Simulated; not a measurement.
Structure: a (100) slab cut from TiB₂ (P6/mmm), ended by B planes, 36 atoms in the cell; a = 6.01 Å, b = 6.36 Å, c = 22.94 Å, α = 90.00°, β = 90.00°, γ = 90.00°.

Computed with an electronic-structure code: DFT PBE+D3(BJ), scalar-relativistic, plane waves, PAW, no spin polarisation, 3×3×1 k mesh, 420 eV cutoff, Gaussian smearing of 0.1 eV.

What does the potential across the slab give for the work function?

The work function is 5.58 eV on the top face and 5.61 eV on the bottom face. The two vacuum levels nearly agree, so the slab has next to no dipole along its normal. The outermost atoms are 6.9 Å apart, which leaves 16.0 Å of vacuum in a cell 22.9 Å high.

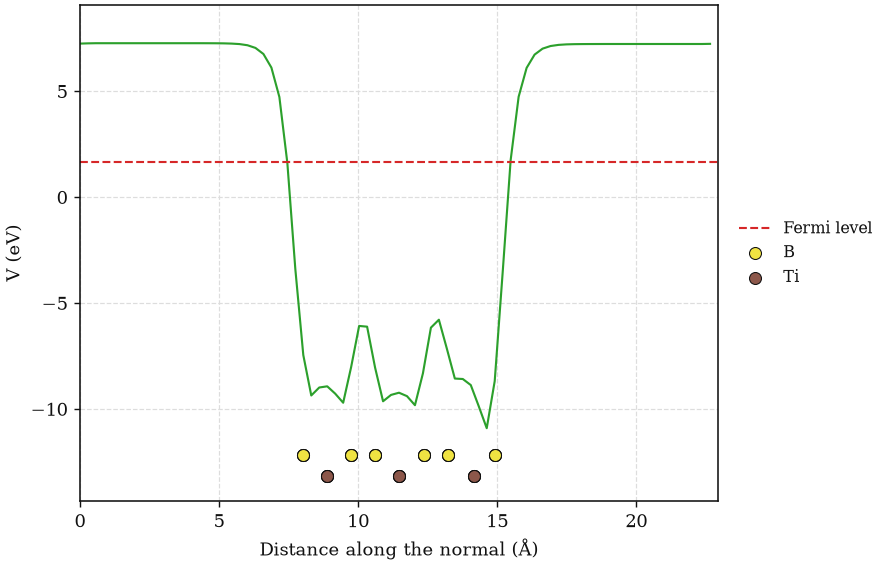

Plane-averaged electrostatic potential energy of an electron across the slab; circles at the bottom mark the heights of the atoms (positions after relaxation).

A run of the PBE+D3(BJ) relaxation behind this (36 atoms in its input) took 93 s of wall time on 4 threads of Arm Neoverse V1, with a peak memory of 2.3 GiB. The host was shared with other jobs. The program was a development build.
